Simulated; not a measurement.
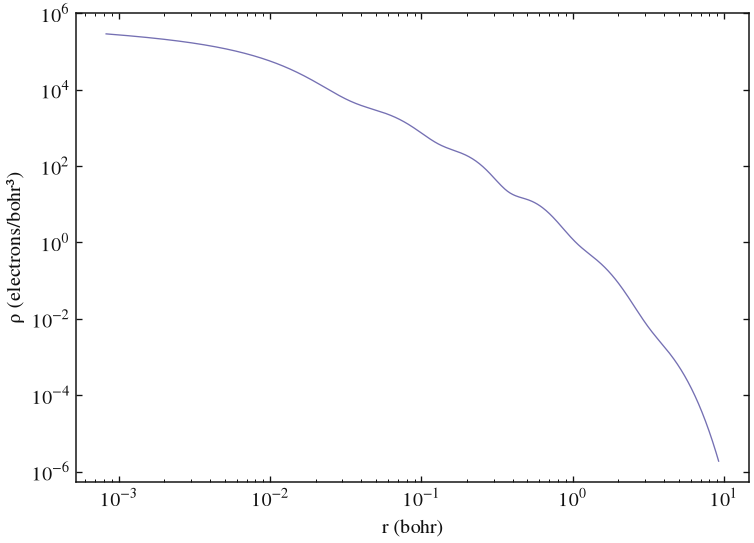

Pm⁺ (Z = 61, 60 electrons); electrons: [Xe] 4f5 6s1 (high spin). Theory: scalar-relativistic Kohn-Sham, B86b exchange with PBE correlation, spin-polarised, spherical densities, finite nucleus (computed with the in-house radial solver).

The plot shows the electron density ρ(r) on a logarithmic scale.

**Read the plot.**

The density falls from 290000 electrons/bohr³ at the inner end (r = 0.00082 bohr) to 0.001 at r = 4.55 bohr, a common measure of the size of an atom or ion. The highest occupied orbital, 6s up (⟨r⟩ = 3.91 bohr, −8.71 eV), is also the most diffuse and sets the fall-off far out: over the last part drawn ln ρ falls by 1.4 per bohr, against 2√(−2ε) = 1.6 for the pure exponential. The steps in the slope mark the shells; the radial density has its minima at 0.031, 0.13 and 0.40 bohr.

Cost: the run behind this took 0.35 s of wall time on one thread (processor not recorded).
